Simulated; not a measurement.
## Field-gradient calculation, with input and output: Cu$_{2}$H$_{4}$C$_{3}$SN$_{4}$ (part 1 of 2)

System: Cu$_{2}$H$_{4}$C$_{3}$SN$_{4}$ (P2₁, 28 atoms in the cell).
Method: DFT, PBE, plane-wave PAW, default files, scalar-relativistic, no spin polarisation.

The structure derives from an entry of the Crystallography Open Database. Figures and captions count atoms from 1; the log counts them from 0 in places.

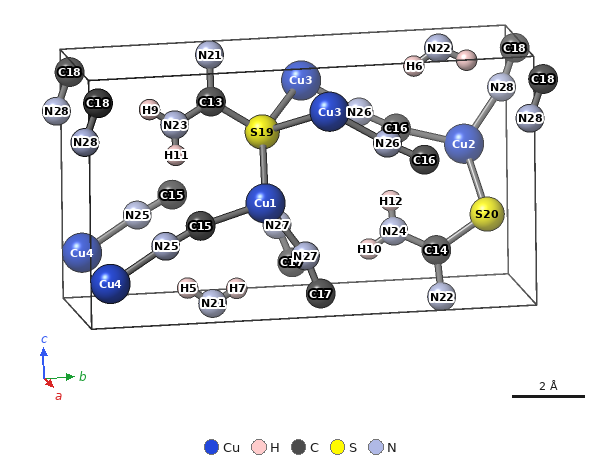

Figure 1. The structure (ball-and-stick view of the cell of the calculation, seen slightly off an axis; atoms are numbered from 1 in the order of the input).

**The input**
```yaml
crystal:
  lattice:
    - [3.6697, 0.0, 0.0]
    - [0.0, 12.7871, 0.0]
    - [-0.4037131363, 0.0, 7.0921187711]
  atoms:
    - { symbol: Cu, position: [0.9172, 0.39919, 0.4569] }
    - { symbol: Cu, position: [0.0828, 0.89919, 0.5431] }
    - { symbol: Cu, position: [0.9746, 0.54205, 0.81875] }
    - { symbol: Cu, position: [0.0254, 0.04205, 0.18125] }
    - { symbol: H, position: [0.3888, 0.2553, 0.0641] }
    - { symbol: H, position: [0.6112, 0.7553, 0.9359] }
    - { symbol: H, position: [0.3205, 0.3697, 0.0432] }
    - { symbol: H, position: [0.6795, 0.8697, 0.9568] }
    - { symbol: H, position: [0.5898, 0.1621, 0.816] }
    - { symbol: H, position: [0.4102, 0.6621, 0.184] }
    - { symbol: H, position: [0.6517, 0.2159, 0.6345] }
    - { symbol: H, position: [0.3483, 0.7159, 0.3655] }
    - { symbol: C, position: [0.486, 0.3068, 0.8212] }
    - { symbol: C, position: [0.514, 0.8068, 0.1788] }
    - { symbol: C, position: [0.9637, 0.2499, 0.3868] }
    - { symbol: C, position: [0.0363, 0.7499, 0.6132] }
    - { symbol: C, position: [0.9572, 0.518, 0.0878] }
    - { symbol: C, position: [0.0428, 0.018, 0.9122] }
    - { symbol: S, position: [0.4779, 0.42147, 0.68682] }
    - { symbol: S, position: [0.5221, 0.92147, 0.31318] }
    - { symbol: "N", position: [0.387, 0.3111, 0.9964] }
    - { symbol: "N", position: [0.613, 0.8111, 0.0036] }
    - { symbol: "N", position: [0.5874, 0.2182, 0.749] }
    - { symbol: "N", position: [0.4126, 0.7182, 0.251] }
    - { symbol: "N", position: [0.9933, 0.169, 0.3162] }
    - { symbol: "N", position: [0.0067, 0.669, 0.6838] }
    - { symbol: "N", position: [0.9357, 0.4861, 0.2396] }
    - { symbol: "N", position: [0.0643, 0.9861, 0.7604] }
kpoints:
  mp_grid: { grid: [9, 3, 5] }
scf:
  occupations: { method: fermi_dirac, width: 0.05 }
hamiltonian:
  xc: pbe
  pseudopotentials: { kind: paw }
output:
  forces: true
  stress: true
  populations: true
  efg:
    quadrupole_moments_barn: { Cu: -0.22, H: 0.00285783, S: -0.0694, "N": 0.02044 }
    contact_densities: true
```

Run on 2 threads of Arm Neoverse N1, 54 GiB of memory available, shared host.

Run as:
```bash
dft run input.yaml --threads 2 --pin off --max-ram 5120MiB --backend cpu --events-out ev --progress --plain --runs-dir out
```

**Output**
```
Engine: dft, aarch64-unknown-linux-gnu
Pseudopotentials: kind: paw
Pseudopotential: Cu, paw, valence charge 19, recommended cutoff 420 eV (normal), Cu.paw
Pseudopotential: H, paw, valence charge 1, recommended cutoff 420 eV (normal), H.paw
Pseudopotential: C, paw, valence charge 4, recommended cutoff 420 eV (normal), C.paw
Pseudopotential: S, paw, valence charge 6, recommended cutoff 420 eV (normal), S.paw
Pseudopotential: N, paw, valence charge 5, recommended cutoff 420 eV (normal), N.paw
Functional definition: PBE
  parameter kappa = 0.804
  parameter beta = 0.06672455060314922
  exchange = pbe_x(kappa = kappa, mu = beta*pi^2/3)
  correlation = pbe_c(beta = beta)
Crystal: 28 atoms, lattice volume = 332.796 Å³
Basis set: ecut = 420 eV, 6495 PW (Γ), exchange–correlation on 50×180×96 points (8 copies of the dense FFT grid, shifted against one another)
Bands: 108, of which v1, the nominal top of the filled ones, is band 80 counted from 1 (79 counted from 0)
Symmetry: 2 space group operations
Space group: P21 (ITA 4), of the structure as read, at distance tolerance 6.9e-5 Å
k-points: 46 of 135 (time reversal used)
Non-local potential: Cu, projectors of the file, l = 0: 3, l = 1: 2, l = 2: 3, l = 3: 1
Non-local potential: H, projectors of the file, l = 0: 2, l = 1: 1
Non-local potential: C, projectors of the file, l = 0: 2, l = 1: 2, l = 2: 1
Non-local potential: S, projectors of the file, l = 0: 2, l = 1: 2, l = 2: 2
Non-local potential: N, projectors of the file, l = 0: 2, l = 1: 2, l = 2: 1
PAW form: soft (Blöchl's): semilocal exchange-correlation on the pseudo side does not see the compensation charge
PAW one-centre angular grid: Cu, 590 points (default); XC on 64 Gauss nodes
PAW one-centre angular grid: H, 110 points (default); XC on 64 Gauss nodes
PAW one-centre angular grid: C, 110 points (default); XC on 64 Gauss nodes
PAW one-centre angular grid: S, 110 points (default); XC on 64 Gauss nodes
PAW one-centre angular grid: N, 110 points (default); XC on 64 Gauss nodes
Initial density: superposition of atomic densities (neutral atoms: chi_scale 0, normalization atom), corrected by the library's trained network
Initial wavefunctions: pseudopotential atomic-orbital guess
Functional: x = pbe(κ = 0.804, μ = 0.2195149727645171), c = pbe(β = 0.06672455060314922)
SCF iter   1: F=—  HF=-33002.743054 eV  |F-HF|=—  |Δ(HF+E_count)|=         —  Δρ=8.17e-3  dr2=2.97e-1  ethr=1.77e-3  ⟨swp⟩=6.0  Hψ=21250  notcnv=0  defer=190
preconditioner: auto → Resta (q_TF=auto, 2.415 Å⁻¹)  ε∞=4.4  [insulator: Δε(μ)=2.390 eV  Ē_g=12.453 eV  σ=0.050 eV  W_gap=1.00  n_scr=80 (ndim 8)  ℏωp=23.0 eV  f_vac=0.146  D(μ)=0.00/eV (n_scr^D=0)  ε∞_Penn≈4.4]
SCF iter   2: F=—  HF=-33002.704001 eV  |F-HF|=—  |Δ(HF+E_count)|=   3.91e-2  Δρ=6.87e-3  dr2=9.35e-2  ethr=1.85e-4  ⟨swp⟩=2.0  Hψ=8255  notcnv=0  defer=993
SCF iter   3: F=—  HF=-33002.692136 eV  |F-HF|=—  |Δ(HF+E_count)|=   1.19e-2  Δρ=4.13e-3  dr2=5.08e-2  ethr=5.84e-5  ⟨swp⟩=2.0  Hψ=7655  notcnv=0  defer=993
SCF iter   4: F=—  HF=-33002.685706 eV  |F-HF|=—  |Δ(HF+E_count)|=   6.43e-3  Δρ=1.48e-3  dr2=9.88e-3  ethr=3.17e-5  ⟨swp⟩=2.0  Hψ=4966  notcnv=0  defer=993
SCF iter   5: F=—  HF=-33002.684603 eV  |F-HF|=—  |Δ(HF+E_count)|=   1.10e-3  Δρ=5.26e-4  dr2=1.38e-3  ethr=6.17e-6  ⟨swp⟩=2.2  Hψ=6746  notcnv=0  defer=956
SCF iter   6: F=—  HF=-33002.684634 eV  |F-HF|=—  |Δ(HF+E_count)|=   3.09e-5  Δρ=5.40e-4  dr2=7.54e-4  ethr=8.65e-7  ⟨swp⟩=2.0  Hψ=6163  notcnv=0  defer=956
SCF iter   7: F=—  HF=-33002.684553 eV  |F-HF|=—  |Δ(HF+E_count)|=   8.07e-5  Δρ=2.07e-4  dr2=1.20e-4  ethr=4.71e-7  ⟨swp⟩=2.0  Hψ=5203  notcnv=0  defer=956
SCF iter   8: F=—  HF=-33002.684557 eV  |F-HF|=—  |Δ(HF+E_count)|=   3.91e-6  Δρ=7.05e-5  dr2=1.56e-5  ethr=7.50e-8  ⟨swp⟩=2.0  Hψ=5841  notcnv=0  defer=956
SCF iter   9: F=—  HF=-33002.684559 eV  |F-HF|=—  |Δ(HF+E_count)|=   2.44e-6  Δρ=2.41e-5  dr2=1.69e-6  ethr=9.78e-9  ⟨swp⟩=2.0  Hψ=6488  notcnv=0  defer=956
SCF iter  10: F=—  HF=-33002.684560 eV  |F-HF|=—  |Δ(HF+E_count)|=   7.83e-7  Δρ=8.77e-6  dr2=2.33e-7  ethr=1.06e-9  ⟨swp⟩=2.0  Hψ=6136  notcnv=0  defer=956
SCF iter  11: F=-33002.684560 eV  HF=-33002.684560 eV  |F-HF|=2.22e-8  |Δ(HF+E_count)|=   1.20e-7  Δρ=4.13e-6  dr2=6.25e-8  ethr=6.25e-11  ⟨swp⟩=11.7  Hψ=25102  notcnv=0
SCF 1 converged in 11 iterations: F = -33002.684560 eV  dr2 = 6.25e-8
  greatest PAW one-centre occupation: 1.000 electrons in one spin orbital (limit 2), on the Cu atom at site 1 (counted from 0), in its partial waves of l = 0
```

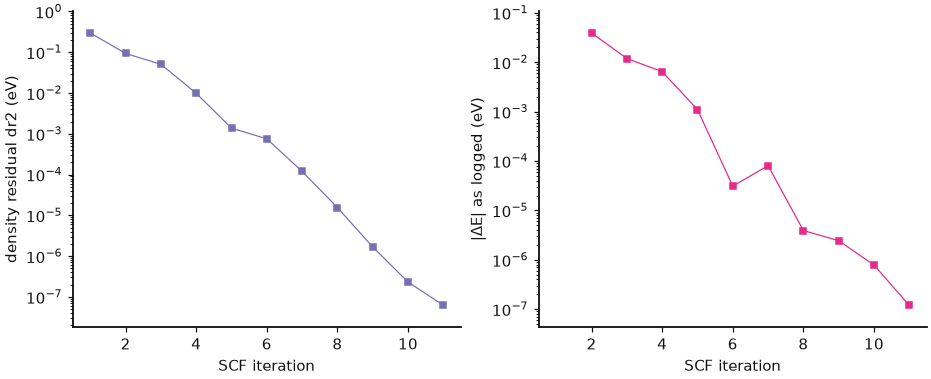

Figure 2. Convergence of the self-consistent field: density residual dr2 and size of the energy change against the SCF iteration. The residual falls at every step.

```
SCF converged after 11 iterations
Free energy (F): -33002.684560 eV
Harris-Foulkes:  -33002.684560 eV  (|F-HF|=2.22e-8)
Internal energy: -33002.684560 eV  (E = F + TS)
E sigma→0 (E₀):  -33002.684560 eV
Fermi energy:    5.268290 eV
--- Per-component energies (eV) ---
  E_band       = -2720.999376
  E_kinetic    = 3133.152817
  E_local      = -30028.834761  (includes V_loc(G=0)·N_el)
  E_nonlocal   = 2209.324803
  E_hartree    = 12852.645331
  E_xc         = -1379.344863
  E_vxc        = -1677.558126  (∫ρ·V_xc dr)
  E_paw        = -9500.379553  (= ΣΔE_a)
  E_vpaw       = -2062.389745  (= ΣTr[D̂ρ^β])
  E_aug_tail   = -0.012322  (compensation charges beyond the density's cutoff)
  E_ewald      = -10289.236013
  E_smearing   = -0.000000  (= −TS)
  E_closure    = -0.000000  (closes the sum)
  Σ components = -33002.684560   (vs F -33002.684560, Δ=0.00e0)
--- Forces (eV/Å), atoms counted from 1 ---
  atom   1  Cu    -0.02904367    -0.69116325    -0.08852896
  atom   2  Cu     0.02904367    -0.69116325     0.08852896
  atom   3  Cu    -0.00695772    -0.03935826     0.57729100
  atom   4  Cu     0.00695772    -0.03935826    -0.57729100
  atom   5  H     -0.33511654    -9.24695551     6.43285124
  atom   6  H      0.33511654    -9.24695551    -6.43285124
  atom   7  H     -3.35648362     9.67836728     4.30624591
  atom   8  H      3.35648362     9.67836728    -4.30624591
  atom   9  H     -0.19727006    -9.46326637     6.05231398
  atom  10  H      0.19727006    -9.46326637    -6.05231398
  atom  11  H      3.67476274    -0.37601639   -10.59157960
  atom  12  H     -3.67476274    -0.37601639    10.59157960
  atom  13  C     -0.09254418     1.29240463    -0.30367800
  atom  14  C      0.09254418     1.29240463     0.30367800
  atom  15  C     -0.17910094     2.19225670     0.73615786
  atom  16  C      0.17910094     2.19225670    -0.73615786
  atom  17  C      0.20540230     0.49470651    -2.16827890
  atom  18  C     -0.20540230     0.49470651     2.16827890
  atom  19  S      0.02573432     0.47216338    -0.27975942
  atom  20  S     -0.02573432     0.47216338     0.27975942
  atom  21  N      3.41076001    -0.60871613    -9.90105125
  atom  22  N     -3.41076001    -0.60871613     9.90105125
  atom  23  N     -3.15602116     8.59929400     4.19097842
  atom  24  N      3.15602116     8.59929400    -4.19097842
  atom  25  N      0.23008226    -1.85650425    -0.69836965
  atom  26  N     -0.23008226    -1.85650425     0.69836965
  atom  27  N     -0.17050926    -0.44727958     1.78536131
  atom  28  N      0.17050926    -0.44727958    -1.78536131
  max |Σ_I F_I| component: 1.35e-4 eV/Å
--- Stress (GPa, compression-positive) ---
        2.664561       0.000000      -4.779834
        0.000000      22.398302       0.000000
       -4.779833       0.000000      17.945479
  P = ⅓ Tr σ = 14.3361 GPa (143.361 kbar)
--- PAW observables at the nuclei: V_zz in 10²¹ V/m², potentials from the cell's mean, atoms counted from 1 ---
  atom   1  Cu V_zz =    +5.417270   η = 0.9762   by run symmetry: allowed   C_q = -28.8176 MHz
            electrostatic potential = -3750.774444 V   contact ρ = 147548.186964 e/Å³
  atom   2  Cu V_zz =    +5.417270   η = 0.9762   by run symmetry: allowed   C_q = -28.8176 MHz
            electrostatic potential = -3750.774444 V   contact ρ = 147548.186964 e/Å³
  atom   3  Cu V_zz =    -7.399724   η = 0.5789   by run symmetry: allowed   C_q = +39.3634 MHz
            electrostatic potential = -3750.687774 V   contact ρ = 147549.988293 e/Å³
  atom   4  Cu V_zz =    -7.399724   η = 0.5789   by run symmetry: allowed   C_q = +39.3634 MHz
            electrostatic potential = -3750.687774 V   contact ρ = 147549.988293 e/Å³
  atom   5  H  V_zz =    +9.630710   η = 0.0965   by run symmetry: allowed   C_q = +0.6655 MHz
            electrostatic potential = -35.941629 V   contact ρ = 4.261328 e/Å³
  atom   6  H  V_zz =    +9.630710   η = 0.0965   by run symmetry: allowed   C_q = +0.6655 MHz
            electrostatic potential = -35.941629 V   contact ρ = 4.261328 e/Å³
  atom   7  H  V_zz =    +9.524672   η = 0.0951   by run symmetry: allowed   C_q = +0.6582 MHz
            electrostatic potential = -36.082036 V   contact ρ = 4.230303 e/Å³
  atom   8  H  V_zz =    +9.524672   η = 0.0951   by run symmetry: allowed   C_q = +0.6582 MHz
            electrostatic potential = -36.082036 V   contact ρ = 4.230303 e/Å³
  atom   9  H  V_zz =    +9.590048   η = 0.0962   by run symmetry: allowed   C_q = +0.6627 MHz
            electrostatic potential = -35.911650 V   contact ρ = 4.254271 e/Å³
  atom  10  H  V_zz =    +9.590048   η = 0.0962   by run symmetry: allowed   C_q = +0.6627 MHz
            electrostatic potential = -35.911650 V   contact ρ = 4.254271 e/Å³
  atom  11  H  V_zz =    +9.529073   η = 0.0935   by run symmetry: allowed   C_q = +0.6585 MHz
            electrostatic potential = -36.066508 V   contact ρ = 4.228637 e/Å³
  atom  12  H  V_zz =    +9.529073   η = 0.0935   by run symmetry: allowed   C_q = +0.6585 MHz
            electrostatic potential = -36.066508 V   contact ρ = 4.228637 e/Å³
  atom  13  C  V_zz =    +2.685231   η = 0.1515   by run symmetry: allowed
            electrostatic potential = -407.274047 V   contact ρ = 867.346213 e/Å³
  atom  14  C  V_zz =    +2.685231   η = 0.1515   by run symmetry: allowed
            electrostatic potential = -407.274047 V   contact ρ = 867.346213 e/Å³
  atom  15  C  V_zz =    -5.877325   η = 0.0425   by run symmetry: allowed
            electrostatic potential = -411.483472 V   contact ρ = 871.302754 e/Å³
  atom  16  C  V_zz =    -5.877325   η = 0.0425   by run symmetry: allowed
            electrostatic potential = -411.483472 V   contact ρ = 871.302754 e/Å³
  atom  17  C  V_zz =    -5.590340   η = 0.0481   by run symmetry: allowed
            electrostatic potential = -411.364381 V   contact ρ = 871.032540 e/Å³
  atom  18  C  V_zz =    -5.590340   η = 0.0481   by run symmetry: allowed
            electrostatic potential = -411.364381 V   contact ρ = 871.032540 e/Å³
  atom  19  S  V_zz =   +19.957724   η = 0.4421   by run symmetry: allowed   C_q = -33.4907 MHz
            electrostatic potential = -1628.482874 V   contact ρ = 19766.420241 e/Å³
  atom  20  S  V_zz =   +19.957724   η = 0.4421   by run symmetry: allowed   C_q = -33.4907 MHz
            electrostatic potential = -1628.482874 V   contact ρ = 19766.420241 e/Å³
  atom  21  N  V_zz =    -5.928915   η = 0.7461   by run symmetry: allowed   C_q = -2.9303 MHz
            electrostatic potential = -509.115554 V   contact ρ = 1411.024547 e/Å³
  atom  22  N  V_zz =    -5.928915   η = 0.7461   by run symmetry: allowed   C_q = -2.9303 MHz
            electrostatic potential = -509.115554 V   contact ρ = 1411.024547 e/Å³
  atom  23  N  V_zz =    -5.674756   η = 0.7690   by run symmetry: allowed   C_q = -2.8047 MHz
            electrostatic potential = -509.129113 V   contact ρ = 1411.083879 e/Å³
  atom  24  N  V_zz =    -5.674756   η = 0.7690   by run symmetry: allowed   C_q = -2.8047 MHz
            electrostatic potential = -509.129113 V   contact ρ = 1411.083879 e/Å³
  atom  25  N  V_zz =    -5.257317   η = 0.0542   by run symmetry: allowed   C_q = -2.5984 MHz
```

Time and hardware: the run behind this (28 atoms in its input) took 5.2 min of wall time on 2 threads of Arm Neoverse N1. The machine was shared with other jobs. The program was a development build.
